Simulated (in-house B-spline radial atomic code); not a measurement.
# Pu⁴⁺: Hartree-Fock with and without relativity

Wanted: relativistic shifts in Pu⁴⁺, shell by shell.

The numbers are computed with in-house B-spline radial atomic code version 1 (Hartree-Fock averaged over the configuration, non-relativistic (point nucleus) and Dirac-Coulomb (finite nucleus); spherical all-electron atom at the radial basis limit), except any that are marked as measured or tabulated.

### Step 1. What is computed

```
element       : plutonium (Z = 94)
charge        : +4
electrons     : 90
configuration : [Rn] 5f4
nucleus       : point (non-relativistic run); Fermi, rms radius 5.895 fm (Dirac runs)
```

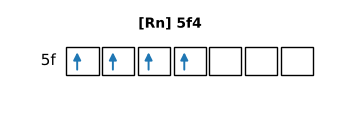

The shells outside the core, filled by Hund's rule for the drawing.

The boxes draw the filling by Hund's rule, which heavy ions in jj coupling don't follow; these runs average over all states of the configuration.

### Step 2. Non-relativistic run

Settings, as recorded:

```ini
Z = 94
electrons = 90.0
configuration = [Rn] 5f4
hamiltonian = nr
method = hf
spin_polarised = False
```

### Step 3. Dirac-Coulomb run

Settings, as recorded:

```ini
Z = 94
electrons = 90.0
configuration = [Rn] 5f4
hamiltonian = dirac
method = hf
spin_polarised = False
nucleus = fermi
rms_radius = 5.8948
mass_number = 244
atomic_mass = 244.064204401
speed_of_light = 137.035999084
```

### Step 4. Dirac-Coulomb run in the lowest jj configuration, 1s2 2s2 2p6 3s2 3p6 3d10 4s2 4p6 4d10 4f14 5s2 5p6 5d10 5f-4 6s2 6p6

In configurations, a minus sign after the shell means j = l − 1/2 and a plus sign j = l + 1/2; the count of electrons follows.

The settings differ from step 3 so:

```diff
@@ -2,3 +2,3 @@
 electrons = 90.0
-configuration = [Rn] 5f4
+configuration = 1s2 2s2 2p6 3s2 3p6 3d10 4s2 4p6 4d10 4f14 5s2 5p6 5d10 5f-4 6s2 6p6
 hamiltonian = dirac
```

**Question.** How much does each shell's level and mean radius change with the Dirac Hamiltonian, and the total energy?

**Answer**, as computed:

Levels and radii; the Dirac values are averaged over j with the occupations as weights.

| shell | ε non-rel. (eV) | ε Dirac (eV) | <r> non-rel. (bohr) | <r> Dirac (bohr) | change of <r> (%) |
| --- | --- | --- | --- | --- | --- |
| 1s | -105791.1 | -122731.2 | 0.01608 | 0.01323 | -17.77 |
| 2s | -18643.2 | -23338.4 | 0.06724 | 0.05468 | -18.68 |
| 2p | -18031.2 | -19653.8 | 0.05674 | 0.05117 | -9.81 |
| 3s | -4837.78 | -6051.46 | 0.1670 | 0.1424 | -14.74 |
| 3p | -4537.17 | -5003.67 | 0.1584 | 0.1462 | -7.73 |
| 3d | -3982.63 | -3952.11 | 0.1373 | 0.1348 | -1.84 |
| 4s | -1307.48 | -1639.87 | 0.3538 | 0.3089 | -12.69 |
| 4p | -1166.08 | -1287.58 | 0.3531 | 0.3307 | -6.32 |
| 4d | -904.08 | -890.99 | 0.3486 | 0.3452 | -0.99 |
| 5s | -334.41 | -415.41 | 0.7284 | 0.6434 | -11.67 |
| 5p | -276.22 | -300.96 | 0.7581 | 0.7175 | -5.35 |
| 4f | -539.62 | -496.99 | 0.3344 | 0.3403 | +1.76 |
| 5d | -172.50 | -165.13 | 0.8379 | 0.8421 | +0.50 |
| 6s | -83.778 | -100.13 | 1.596 | 1.402 | -12.13 |
| 6p | -64.112 | -67.832 | 1.746 | 1.657 | -5.13 |
| 5f | -58.919 | -49.907 | 1.122 | 1.215 | +8.30 |

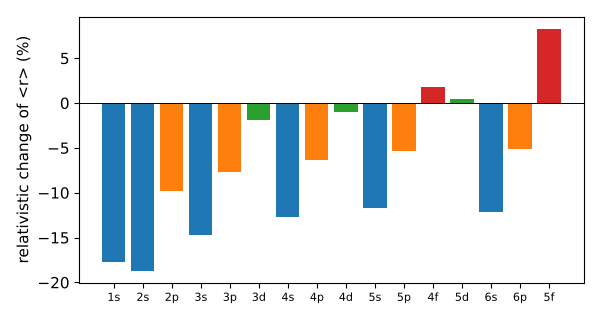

Change of each shell's mean radius through relativity; one colour for each l.

What this shows: Relativity and the finite nucleus together change the total energy by -2647.83 hartree (-9.8 %). First-order perturbation theory (mass-velocity plus Darwin) gives -2012.35 hartree, which is 76 % of the full shift. 2s shrinks most on the average over j, by -18.68 %, while 5f expands by 8.30 %, being screened better by the contracted inner s and p shells. Spin-orbit coupling splits the 5f level by 1.128 eV and the 2p level by 4265.73 eV. The lowest jj configuration lies 3.729 eV below the average over the whole configuration. Breit terms add 39.6 hartree and QED terms 28.2 hartree.

Run times: 3 timed runs behind this took 0.17 to 1.8 s of wall time each, on one thread (processor not recorded).
